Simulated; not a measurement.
# SiO2: relaxing the atoms

The task, for SiO2: 4 runs in a chain (relaxing the atoms).

Program: an electronic-structure code. Level of theory: DFT PBEsol, scalar-relativistic, plane waves, PAW. These are calculated values, not measurements.

## 1. The structure to begin with

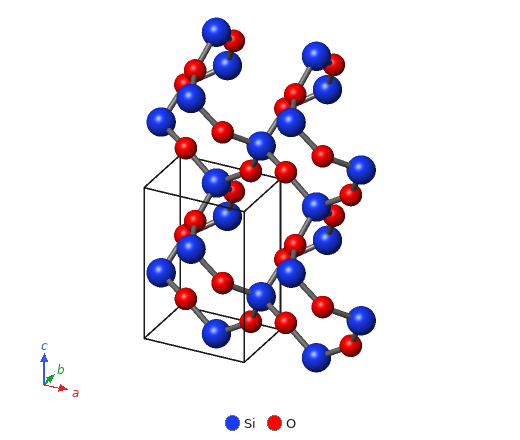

Start, viewed slightly off an axis; silicon blue, oxygen red. 2×1×2 cells are drawn. Atoms on the faces are drawn again on the opposite ones.

As a file:

```cif
data_structure
_symmetry_space_group_name_H-M 'P 1'
_symmetry_Int_Tables_number 1
_cell_length_a 4.8983
_cell_length_b 4.8983
_cell_length_c 5.3870
_cell_angle_alpha 90.000
_cell_angle_beta 90.000
_cell_angle_gamma 120.000
_cell_volume 111.94
loop_
_atom_site_label
_atom_site_type_symbol
_atom_site_fract_x
_atom_site_fract_y
_atom_site_fract_z
_atom_site_occupancy
Si1 Si 0.46973 0.00000 0.66667 1
Si2 Si 0.00000 0.46973 0.33333 1
Si3 Si 0.53027 0.53027 0.00000 1
O1 O 0.41354 0.26758 0.78558 1
O2 O 0.73242 0.14596 0.45225 1
O3 O 0.85404 0.58646 0.11891 1
O4 O 0.26758 0.41354 0.21442 1
O5 O 0.14596 0.73242 0.54775 1
O6 O 0.58646 0.85404 0.88109 1
```

The structure rests on an entry of the Crystallography Open Database; cell or positions may have been set otherwise for this series.

## 2. Relaxing the atoms: SiO2, no spin

Input file input.yaml:

```yaml
crystal:
  lattice:
    - [4.89835, 0.0, 0.0]
    - [-2.449175, 4.2420955, 0.0]
    - [0.0, 0.0, 5.38702]
  atoms:
    - { symbol: Si, position: [0.46973, 0.0, 0.6666666667] }
    - { symbol: Si, position: [0.0, 0.46973, 0.3333333333] }
    - { symbol: Si, position: [0.53027, 0.53027, 0.0] }
    - { symbol: O, position: [0.41354, 0.26758, 0.78558] }
    - { symbol: O, position: [0.73242, 0.14596, 0.4522466667] }
    - { symbol: O, position: [0.85404, 0.58646, 0.1189133333] }
    - { symbol: O, position: [0.26758, 0.41354, 0.21442] }
    - { symbol: O, position: [0.14596, 0.73242, 0.5477533333] }
    - { symbol: O, position: [0.58646, 0.85404, 0.8810866667] }
scf:
  occupations: { method: fixed }
output:
  forces: true
  stress: true
  eigenvalues: true
  write_density: true
  write_potential: true
  elf: true
  volumetric_format: npy
kpoints:
  mp_grid: { grid: [5, 5, 4] }
hamiltonian:
  xc: pbesol
relax:
  f_tol: 0.002
  max_steps: 80
```

The run is started by

```
$ dft run input.yaml --threads 4 --pin off --max-ram 16384MiB --backend cpu --events-out ev --progress --plain --runs-dir out
```

Standard output:

```text
Warning: output.stress: scf.convergence.dr2_threshold = 4e-9 eV (the default of a walk held to its f_tol) is looser than the 9e-10 eV advised for a printed stress (1e-10 eV for each atom of the cell: 9). What an SCF threshold leaves in a stress goes as its square root, and in the free energy as the threshold itself, and one threshold admits the most on a small cell: of the crystals measured, under no hybrid functional and no lock of the moments, on runs that ended without the residual-converged pass, on stresses that held no estimate of that error, the worst erred by over 100 MPa in a component at 1e-7 eV an atom and by under 5 at 1e-10. Every solve of this run answers to scf.convergence.dr2_threshold, and the tensor of one is reported: a single SCF on the reported geometry and on this run's grids (its basis.xc_grid and basis.ecutrho_ratio typed), with scf.convergence.dr2_threshold at 9e-10 eV or tighter, prints it and tightens no other solve. Else set scf.convergence.dr2_threshold to 9e-10 eV or tighter. The threshold is an SCF's pass mark: one that does not reach it within its budget of iterations ends unconverged, or closes short of it on a stop that the run arms, and scf.convergence.dr2_threshold's page says what that costs each kind of run
Warning: RAYON_NUM_THREADS=4 ignored (pool sized by the plan → 4); use --threads N
Engine: dft, x86_64-unknown-linux-gnu
Pseudopotentials: kind: paw
Pseudopotential: Si, paw, valence charge 4, recommended cutoff 420 eV (normal), Si.paw
Pseudopotential: O, paw, valence charge 6, recommended cutoff 420 eV (normal), O.paw
Functional definition: PBEsol
  exchange = pbesol_x
  correlation = pbesol_c
Crystal: 9 atoms, lattice volume = 111.938 Å³
Basis set: ecut = 420 eV, 2173 PW (Γ), exchange–correlation on 72×72×80 points (8 copies of the dense FFT grid, shifted against one another)
Bands: 33, of which v1, the nominal top of the filled ones, is band 24 counted from 1 (23 counted from 0)
Symmetry: 6 space group operations
Space group: P3221 (ITA 154), of the structure as read, at distance tolerance 4.8e-5 Å
k-points: 17 of 100 (time reversal used)
Non-local potential: Si, projectors of the file, l = 0: 2, l = 1: 2, l = 2: 2
Non-local potential: O, projectors of the file, l = 0: 2, l = 1: 2, l = 2: 1
PAW form: soft (Blöchl's): semilocal exchange-correlation on the pseudo side does not see the compensation charge
PAW frozen core: Si, regenerated for the run's functional, and the local potential with it (the file was generated under x = pbe(κ = 0.804, μ = 0.2195149727645171), c = pbe(β = 0.06672455060314922))
PAW frozen core: O, regenerated for the run's functional, and the local potential with it (the file was generated under x = pbe(κ = 0.804, μ = 0.2195149727645171), c = pbe(β = 0.06672455060314922))
PAW one-centre angular grid: Si, 110 points (default); XC on 64 Gauss nodes
PAW one-centre angular grid: O, 110 points (default); XC on 64 Gauss nodes
Initial density: superposition of atomic densities (neutral atoms: chi_scale 0, normalization atom), corrected by the library's trained network
Initial wavefunctions: pseudopotential atomic-orbital guess
Functional: x = pbesol(κ = 0.804, μ = 0.12345679012345678), c = pbesol(β = 0.046)
SCF iter   1: F=—  HF=-5239.807588 eV  |F-HF|=—  |Δ(HF+E_count)|=         —  Δρ=1.22e-2  dr2=1.27e-1  ethr=1.77e-3  ⟨swp⟩=5.0  Hψ=2572  notcnv=0  defer=102
preconditioner: auto → Resta (q_TF=auto, 2.369 Å⁻¹)  ε∞=3.1  [insulator: Δε(μ)=5.842 eV  Ē_g=16.915 eV  n_scr=22 (ndim 8)  ℏωp=24.3 eV  f_vac=0.110  ε∞_Penn≈3.1]
SCF iter   2: F=—  HF=-5239.771257 eV  |F-HF|=—  |Δ(HF+E_count)|=   3.63e-2  Δρ=1.66e-3  dr2=1.15e-3  ethr=2.64e-4  ⟨swp⟩=2.0  Hψ=1001  notcnv=0  defer=118
SCF iter   3: F=—  HF=-5239.771622 eV  |F-HF|=—  |Δ(HF+E_count)|=   3.65e-4  Δρ=7.88e-4  dr2=4.36e-4  ethr=2.39e-6  ⟨swp⟩=2.1  Hψ=862  notcnv=0  defer=118
SCF iter   4: F=—  HF=-5239.771856 eV  |F-HF|=—  |Δ(HF+E_count)|=   2.35e-4  Δρ=1.89e-4  dr2=3.38e-5  ethr=9.08e-7  ⟨swp⟩=2.9  Hψ=803  notcnv=0  defer=118
SCF iter   5: F=—  HF=-5239.771879 eV  |F-HF|=—  |Δ(HF+E_count)|=   2.26e-5  Δρ=2.53e-5  dr2=1.06e-6  ethr=7.04e-8  ⟨swp⟩=3.0  Hψ=1068  notcnv=0  defer=84
SCF iter   6: F=-5239.771881 eV  HF=-5239.771881 eV  |F-HF|=4.64e-8  |Δ(HF+E_count)|=   2.16e-6  Δρ=3.34e-6  dr2=1.43e-8  ethr=2.08e-10  ⟨swp⟩=19.4  Hψ=5211  notcnv=0
SCF 1 converged in 6 iterations: F = -5239.771881 eV  dr2 = 1.43e-8
relax step   1: F+E_penalty+E_count = -5239.77188098 eV  Δ(F+E_penalty+E_count) = +0.000e0 eV  max|allowed force component| = 3.493e-1 eV/Å  Δτ_max = 0.0000 Å  (6 SCF iters, dr2 threshold 1.00e-7 eV, accepted)
Initial density: handed on by an earlier stage of this run
Initial wavefunctions: those handed on with the density
iter 1 solved again at ethr=4.76e-6 eV; its pass at ethr=3.10e-3 eV (dr2=2.29e-3 eV) is discarded
SCF iter   1: F=—  HF=-5239.790909 eV  |F-HF|=—  |Δ(HF+E_count)|=         —  Δρ=1.76e-3  dr2=2.39e-3  ethr=4.76e-6  ⟨swp⟩=3.1  Hψ=1888  notcnv=0  defer=118
preconditioner: auto → Resta (q_TF=auto, 2.369 Å⁻¹)  ε∞=3.1  [insulator: Δε(μ)=5.927 eV  Ē_g=16.953 eV  n_scr=22 (ndim 8)  ℏωp=24.3 eV  f_vac=0.102  ε∞_Penn≈3.1]
SCF iter   2: F=—  HF=-5239.790172 eV  |F-HF|=—  |Δ(HF+E_count)|=   7.37e-4  Δρ=8.26e-4  dr2=5.63e-4  ethr=4.76e-6  ⟨swp⟩=3.0  Hψ=920  notcnv=0  defer=118
SCF iter   3: F=—  HF=-5239.789998 eV  |F-HF|=—  |Δ(HF+E_count)|=   1.74e-4  Δρ=2.50e-4  dr2=4.74e-5  ethr=1.17e-6  ⟨swp⟩=2.1  Hψ=798  notcnv=0  defer=118
SCF iter   4: F=-5239.789990 eV  HF=-5239.789989 eV  |F-HF|=1.63e-6  |Δ(HF+E_count)|=   9.52e-6  Δρ=5.58e-5  dr2=2.43e-6  ethr=1.59e-8  ⟨swp⟩=17.7  Hψ=5795  notcnv=0
SCF 2 converged in 4 iterations: F = -5239.789990 eV  dr2 = 2.43e-6
relax step   2: F+E_penalty+E_count = -5239.78999045 eV  Δ(F+E_penalty+E_count) = -1.811e-2 eV  max|allowed force component| = 2.725e-1 eV/Å  Δτ_max = 0.0098 Å  (4 SCF iters, dr2 threshold 7.63e-6 eV, accepted)
SCF iter   1: F=—  HF=-5239.827352 eV  |F-HF|=—  |Δ(HF+E_count)|=         —  Δρ=9.15e-3  dr2=6.78e-2  ethr=1.33e-3  ⟨swp⟩=4.0  Hψ=1551  notcnv=0  defer=108
preconditioner: auto → Resta (q_TF=auto, 2.369 Å⁻¹)  ε∞=3.1  [insulator: Δε(μ)=5.766 eV  Ē_g=16.708 eV  n_scr=22 (ndim 8)  ℏωp=24.3 eV  f_vac=0.094  ε∞_Penn≈3.1]
SCF iter   2: F=—  HF=-5239.805724 eV  |F-HF|=—  |Δ(HF+E_count)|=   2.16e-2  Δρ=4.16e-3  dr2=1.58e-2  ethr=1.41e-4  ⟨swp⟩=3.1  Hψ=1036  notcnv=0  defer=119
SCF iter   3: F=—  HF=-5239.800323 eV  |F-HF|=—  |Δ(HF+E_count)|=   5.40e-3  Δρ=1.25e-3  dr2=1.17e-3  ethr=3.29e-5  ⟨swp⟩=2.8  Hψ=866  notcnv=0  defer=118
SCF iter   4: F=—  HF=-5239.800055 eV  |F-HF|=—  |Δ(HF+E_count)|=   2.68e-4  Δρ=3.24e-4  dr2=8.06e-5  ethr=2.44e-6  ⟨swp⟩=2.0  Hψ=866  notcnv=0  defer=118
SCF iter   5: F=-5239.800096 eV  HF=-5239.800092 eV  |F-HF|=4.41e-6  |Δ(HF+E_count)|=   3.69e-5  Δρ=4.67e-5  dr2=2.59e-6  ethr=9.67e-9  ⟨swp⟩=16.4  Hψ=5352  notcnv=0
SCF 3 converged in 5 iterations: F = -5239.800096 eV  dr2 = 2.59e-6
relax step   3: F+E_penalty+E_count = -5239.80009634 eV  Δ(F+E_penalty+E_count) = -1.011e-2 eV  max|allowed force component| = 7.031e-1 eV/Å  Δτ_max = 0.0517 Å  (5 SCF iters, dr2 threshold 4.64e-6 eV, accepted)
SCF iter   1: F=—  HF=-5239.834522 eV  |F-HF|=—  |Δ(HF+E_count)|=         —  Δρ=3.46e-3  dr2=1.09e-2  ethr=8.98e-5  ⟨swp⟩=3.4  Hψ=1339  notcnv=0  defer=118
preconditioner: auto → Resta (q_TF=auto, 2.369 Å⁻¹)  ε∞=3.1  [insulator: Δε(μ)=5.813 eV  Ē_g=16.767 eV  n_scr=22 (ndim 8)  ℏωp=24.3 eV  f_vac=0.095  ε∞_Penn≈3.1]
SCF iter   2: F=—  HF=-5239.830599 eV  |F-HF|=—  |Δ(HF+E_count)|=   3.92e-3  Δρ=1.50e-3  dr2=2.24e-3  ethr=2.28e-5  ⟨swp⟩=3.0  Hψ=1039  notcnv=0  defer=118
SCF iter   3: F=—  HF=-5239.829685 eV  |F-HF|=—  |Δ(HF+E_count)|=   9.14e-4  Δρ=2.72e-4  dr2=4.74e-5  ethr=4.66e-6  ⟨swp⟩=2.6  Hψ=875  notcnv=0  defer=118
SCF iter   4: F=-5239.829674 eV  HF=-5239.829674 eV  |F-HF|=2.23e-7  |Δ(HF+E_count)|=   1.16e-5  Δρ=7.88e-5  dr2=3.57e-6  ethr=9.87e-8  ⟨swp⟩=18.6  Hψ=6017  notcnv=0
SCF 4 converged in 4 iterations: F = -5239.829674 eV  dr2 = 3.57e-6
relax step   4: F+E_penalty+E_count = -5239.82967403 eV  Δ(F+E_penalty+E_count) = -2.958e-2 eV  max|allowed force component| = 3.157e-2 eV/Å  Δτ_max = 0.0118 Å  (4 SCF iters, dr2 threshold 1.00e-4 eV, accepted)
iter 1 solved again at ethr=7.42e-9 eV; its pass at ethr=3.10e-3 eV (dr2=3.56e-6 eV) is discarded
SCF iter   1: F=—  HF=-5239.829685 eV  |F-HF|=—  |Δ(HF+E_count)|=         —  Δρ=7.88e-5  dr2=3.56e-6  ethr=7.42e-9  ⟨swp⟩=1.0  Hψ=1530  notcnv=0
preconditioner: auto → Resta (q_TF=auto, 2.369 Å⁻¹)  ε∞=3.1  [insulator: Δε(μ)=5.809 eV  Ē_g=16.761 eV  n_scr=22 (ndim 8)  ℏωp=24.3 eV  f_vac=0.094  ε∞_Penn≈3.1]
SCF iter   2: F=—  HF=-5239.829674 eV  |F-HF|=—  |Δ(HF+E_count)|=   1.06e-5  Δρ=3.90e-5  dr2=1.06e-6  ethr=7.42e-9  ⟨swp⟩=2.0  Hψ=812  notcnv=0
SCF iter   3: F=—  HF=-5239.829675 eV  |F-HF|=—  |Δ(HF+E_count)|=   4.34e-7  Δρ=1.40e-5  dr2=1.71e-7  ethr=2.20e-9  ⟨swp⟩=2.0  Hψ=849  notcnv=0
SCF iter   4: F=—  HF=-5239.829675 eV  |F-HF|=—  |Δ(HF+E_count)|=   4.64e-8  Δρ=2.83e-6  dr2=8.70e-9  ethr=3.57e-10  ⟨swp⟩=2.0  Hψ=788  notcnv=0
SCF iter   5: F=-5239.829675 eV  HF=-5239.829675 eV  |F-HF|=5.86e-10  |Δ(HF+E_count)|=   1.34e-8  Δρ=4.65e-7  dr2=2.54e-10  ethr=8.33e-12  ⟨swp⟩=8.5  Hψ=3367  notcnv=0
SCF 5 converged in 5 iterations: F = -5239.829675 eV  dr2 = 2.54e-10
relax step   5: F+E_penalty+E_count = -5239.82967462 eV  Δ(F+E_penalty+E_count) = -5.932e-7 eV  max|allowed force component| = 3.092e-2 eV/Å  Δτ_max = 0.0000 Å  (5 SCF iters, accepted)
SCF iter   1: F=—  HF=-5239.830311 eV  |F-HF|=—  |Δ(HF+E_count)|=         —  Δρ=7.86e-4  dr2=4.93e-4  ethr=4.00e-5  ⟨swp⟩=3.1  Hψ=1234  notcnv=0  defer=118
preconditioner: auto → Resta (q_TF=auto, 2.369 Å⁻¹)  ε∞=3.1  [insulator: Δε(μ)=5.810 eV  Ē_g=16.761 eV  n_scr=22 (ndim 8)  ℏωp=24.3 eV  f_vac=0.094  ε∞_Penn≈3.1]
SCF iter   2: F=—  HF=-5239.830197 eV  |F-HF|=—  |Δ(HF+E_count)|=   1.14e-4  Δρ=4.14e-4  dr2=1.43e-4  ethr=1.03e-6  ⟨swp⟩=2.0  Hψ=1066  notcnv=0  defer=118
SCF iter   3: F=—  HF=-5239.830151 eV  |F-HF|=—  |Δ(HF+E_count)|=   4.56e-5  Δρ=4.39e-5  dr2=1.54e-6  ethr=2.97e-7  ⟨swp⟩=2.0  Hψ=816  notcnv=0  defer=111
SCF iter   4: F=—  HF=-5239.830140 eV  |F-HF|=—  |Δ(HF+E_count)|=   1.09e-5  Δρ=1.56e-5  dr2=2.62e-7  ethr=3.20e-9  ⟨swp⟩=2.0  Hψ=906  notcnv=0  defer=52
SCF iter   5: F=-5239.830140 eV  HF=-5239.830140 eV  |F-HF|=7.41e-9  |Δ(HF+E_count)|=   3.37e-8  Δρ=8.23e-6  dr2=5.64e-8  ethr=1.25e-10  ⟨swp⟩=15.1  Hψ=4329  notcnv=0
SCF 6 converged in 5 iterations: F = -5239.830140 eV  dr2 = 5.64e-8
relax step   6: F+E_penalty+E_count = -5239.83014025 eV  Δ(F+E_penalty+E_count) = -4.656e-4 eV  max|allowed force component| = 2.946e-3 eV/Å  Δτ_max = 0.0053 Å  (5 SCF iters, dr2 threshold 5.98e-8 eV, accepted)
SCF iter   1: F=—  HF=-5239.830154 eV  |F-HF|=—  |Δ(HF+E_count)|=         —  Δρ=4.08e-5  dr2=1.58e-6  ethr=2.97e-8  ⟨swp⟩=2.0  Hψ=1241  notcnv=0  defer=7
preconditioner: auto → Resta (q_TF=auto, 2.369 Å⁻¹)  ε∞=3.1  [insulator: Δε(μ)=5.810 eV  Ē_g=16.760 eV  n_scr=22 (ndim 8)  ℏωp=24.3 eV  f_vac=0.094  ε∞_Penn≈3.1]
SCF iter   2: F=—  HF=-5239.830142 eV  |F-HF|=—  |Δ(HF+E_count)|=   1.14e-5  Δρ=2.11e-5  dr2=4.57e-7  ethr=3.28e-9  ⟨swp⟩=1.0  Hψ=697  notcnv=0  defer=3
SCF iter   3: F=—  HF=-5239.830142 eV  |F-HF|=—  |Δ(HF+E_count)|=   1.59e-7  Δρ=2.88e-6  dr2=6.45e-9  ethr=9.52e-10  ⟨swp⟩=2.0  Hψ=816  notcnv=0  defer=3
SCF iter   4: F=-5239.830142 eV  HF=-5239.830142 eV  |F-HF|=9.30e-10  |Δ(HF+E_count)|=   3.53e-9  Δρ=1.48e-6  dr2=1.74e-9  ethr=8.33e-12  ⟨swp⟩=10.5  Hψ=3516  notcnv=0
SCF 7 converged in 4 iterations: F = -5239.830142 eV  dr2 = 1.74e-9
relax step   7: F+E_penalty+E_count = -5239.83014219 eV  Δ(F+E_penalty+E_count) = -1.932e-6 eV  max|allowed force component| = 1.665e-4 eV/Å  Δτ_max = 0.0003 Å  (4 SCF iters, accepted)
SCF converged after 4 iterations
Free energy (F): -5239.830142 eV
Harris-Foulkes:  -5239.830142 eV  (|F-HF|=9.30e-10)
Internal energy: -5239.830142 eV  (E = F + TS)
E sigma→0 (E₀):  -5239.830142 eV
Fermi energy:    2.547612 eV
--- Per-component energies (eV) ---
  E_band       = -201.519545
  E_kinetic    = 1203.159544
  E_local      = -2885.646810  (includes V_loc(G=0)·N_el)
  E_nonlocal   = 363.151926
  E_hartree    = 1026.830468
  E_xc         = -604.923890
  E_vxc        = -706.373270  (∫ρ·V_xc dr)
  E_paw        = -2417.619399  (= ΣΔE_a)
  E_vpaw       = -229.485780  (= ΣTr[D̂ρ^β])
  E_aug_tail   = 0.015569  (compensation charges beyond the density's cutoff)
  E_ewald      = -1925.103960
  E_core_change = 0.306409  (= ΣΔE_core)
  E_smearing   = -0.000000  (= −TS)
  E_closure    = -0.000000  (closes the sum)
  Σ components = -5239.830142   (vs F -5239.830142, Δ=0.00e0)
--- Forces (eV/Å), atoms counted from 1 ---
  atom   1  Si     0.00016651     0.00000000     0.00000000
  atom   2  Si    -0.00008325     0.00014420     0.00000000
  atom   3  Si    -0.00008325    -0.00014420    -0.00000000
  atom   4  O      0.00008342     0.00005430    -0.00008898
  atom   5  O     -0.00008874     0.00004509    -0.00008898
  atom   6  O      0.00000532    -0.00009939    -0.00008898
  atom   7  O      0.00000532     0.00009939     0.00008898
  atom   8  O      0.00008342    -0.00005430     0.00008898
  atom   9  O     -0.00008874    -0.00004509     0.00008898
  max |Σ_I F_I| component: 6.36e-17 eV/Å
--- Stress (GPa, compression-positive) ---
        1.010630       0.000000       0.000000
       -0.000000       1.010630      -0.000000
        0.000000       0.000000       1.238132
  P = ⅓ Tr σ = 1.0865 GPa (10.865 kbar)
--- Band table (eV; the first three rows and the last of 17) ---
  k-point 0: bands = ["-16.7383", "-15.1868", "-15.1868", "-14.5249", "-14.5249", "-14.5178", "-5.5624", "-5.5624", "-2.8233", "-2.7686", "-2.5887", "-2.5887", "-0.3916", "-0.3916", "-0.1045", "0.1347", "1.1499", "1.1499", "1.1973", "1.5212", "1.5212", "1.7127", "2.2764", "2.2764", "8.3574", "11.6651", "11.6651", "12.2900", "12.2900", "13.4807", "14.0175", "14.7283", "14.7612"]
  k-point 1: bands = ["-16.6133", "-15.7470", "-14.7363", "-14.5335", "-14.5217", "-14.5089", "-6.3381", "-4.5473", "-3.0481", "-2.8694", "-2.8292", "-2.2198", "-0.4836", "-0.1353", "-0.0373", "0.3365", "0.8658", "1.0038", "1.1102", "1.1372", "1.4317", "1.8853", "2.3698", "2.4447", "8.9726", "11.5086", "11.6473", "11.6911", "12.7230", "13.1452", "13.7187", "14.3307", "14.4728"]
  k-point 2: bands = ["-16.2605", "-16.2605", "-14.5600", "-14.5299", "-14.5299", "-14.5006", "-6.6293", "-3.6158", "-3.6158", "-2.9568", "-2.9568", "-2.0162", "-0.1674", "-0.1674", "-0.0706", "0.5645", "0.5645", "0.8135", "0.8135", "1.1387", "1.2959", "2.2617", "2.2617", "2.4918", "10.3442", "10.3442", "11.4870", "12.0748", "12.0748", "13.1558", "13.9634", "14.0208", "14.0208"]
  k-point 16: bands = ["-16.1349", "-15.6400", "-15.3515", "-14.6387", "-14.5758", "-14.5699", "-5.3474", "-4.7409", "-3.8629", "-2.5732", "-2.4240", "-2.3213", "-0.7121", "-0.4537", "-0.0333", "0.5221", "0.6182", "0.8218", "1.4738", "1.5685", "1.6551", "1.7549", "1.9465", "2.2031", "11.2706", "11.9189", "12.1440", "12.2757", "12.4695", "12.9049", "13.0842", "13.5368", "13.9014"]
--- Relaxed structure (7 steps of the walk, 7 accepted, 0 SCFs on fresh bases) ---
  F+E_penalty+E_count = -5239.83014219 eV   max|allowed force component| = 1.665e-4 eV/Å
  atoms:
    - { symbol: Si, position: [0.4653789384607833, 1.476694523204694e-19, 0.6666666666666667] }
    - { symbol: Si, position: [5.551115123125783e-17, 0.46537893846078343, 0.33333333333333337] }
    - { symbol: Si, position: [0.5346210615392166, 0.5346210615392165, 1.2836847254406166e-19] }
    - { symbol: O, position: [0.4102355270286482, 0.27524586097163034, 0.7786591224900095] }
    - { symbol: O, position: [0.7247541390283696, 0.1349896660570178, 0.4453257891566763] }
    - { symbol: O, position: [0.8650103339429822, 0.5897644729713519, 0.11199245582334282] }
    - { symbol: O, position: [0.2752458609716304, 0.41023552702864824, 0.2213408775099905] }
    - { symbol: O, position: [0.13498966605701773, 0.7247541390283696, 0.5546742108433238] }
    - { symbol: O, position: [0.5897644729713519, 0.8650103339429824, 0.8880075441766571] }
```

It took 6.5 s on 4 threads of Intel Xeon 6975P-C (Granite Rapids), shared host; peak memory 0.47 GiB.

The steps of the relaxation:

```
step  E - E(step 1) (eV/cell)  largest force component (eV/Å)
   1                   0.0000                          0.3493
   2                  -0.0181                          0.2725
   3                  -0.0282                          0.7031
   4                  -0.0578                          0.0316
   5                  -0.0578                          0.0309
   6                  -0.0583                          0.0029
   7                  -0.0583                          0.0002
```

Step 1 is the start.

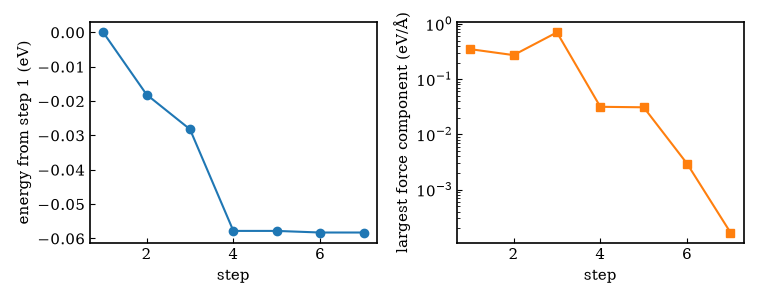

Energy and largest force along the relaxation.

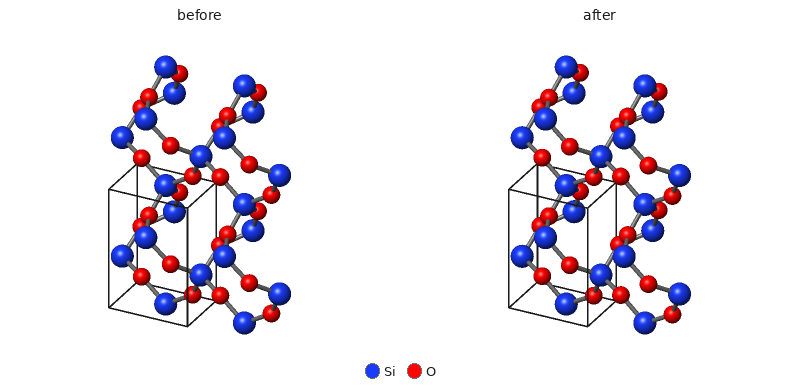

Before and after, at one scale. The change is too small to see at this scale.

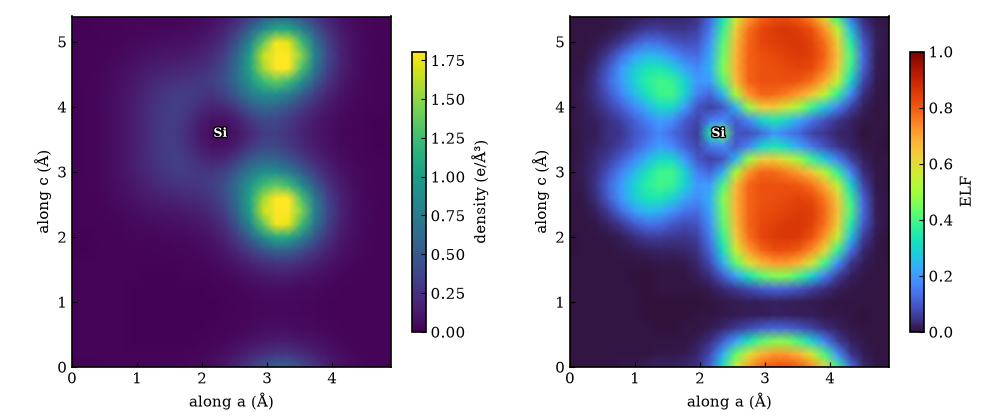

Density (left) and ELF (right) in a lattice plane of the grid's cell (edges 4.90 and 5.39 Å, at 0.000 of the third edge), which holds Si. Only atoms in the plane are labelled; the density scale stops at 1.81 e/Å³. Both are smooth fields of the valence electrons: close to the nuclei they are not physical.

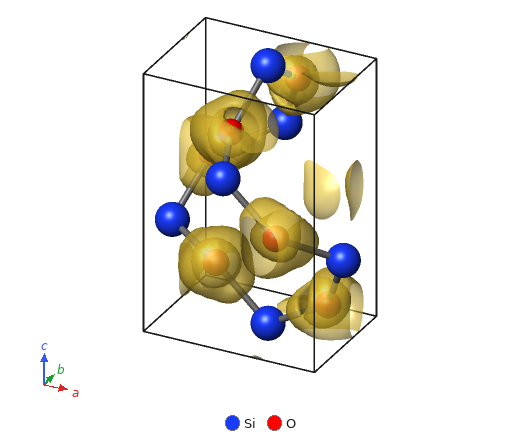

Surface of ELF = 0.80, drawn in one cell.

The highest ELF values outside the cores: 0.86 beside O, off the lines to its neighbours, 0.7 Å from O; 0.86 on the O–Si line, 0.7 Å from O.

(Part 1 of 2 ends here.)
